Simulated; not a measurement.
# Ir: electron–phonon coupling and the meshes behind it

Iridium (Ir), cubic, space group Fm3̄m (No. 225), with a = 3.871 Å. Computed with PBE. λ is the coupling constant of electrons and phonons, and the mesh of the coupling is the one on which the scattering of electrons was summed.

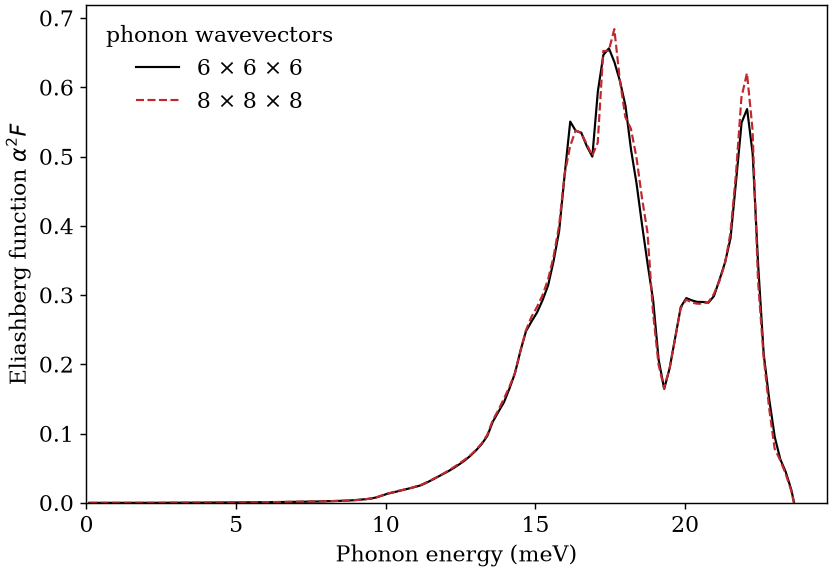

```
phonon wavevectors      k-points  mesh of the coupling      λ  resistivity at 300 K (μΩ cm)
         6 × 6 × 6  24 × 24 × 24          32 × 32 × 32  0.414                          4.96
         8 × 8 × 8  24 × 24 × 24          44 × 44 × 44  0.418                          4.91
```

From the coarser to the finer set of meshes λ goes from 0.414 to 0.418, a change of 0.9 %. The table tells which of the meshes change from run to run. Halving the mesh of the coupling within the last run changes λ by 2 %, so it is settled no better than that. How far the last value still is from that of endlessly fine meshes can't be read off these runs.

Spin–orbit coupling is left out; with Ir in the crystal it can change these values noticeably.

Run times and hardware (DFPT phonons and electron-phonon coupling, PBE, Ir, 1 atom, k-mesh 24×24×24, cutoff 420 eV), all on 1 × NVIDIA GB200 (shared by up to 2 runs) with 16 threads of Arm Neoverse V2, shared host:

| q-mesh | dense mesh | wall time |
| --- | --- | --- |
| 6×6×6 | 32×32×32 | 2.1 min |
| 8×8×8 | 44×44×44 | 7.2 min |
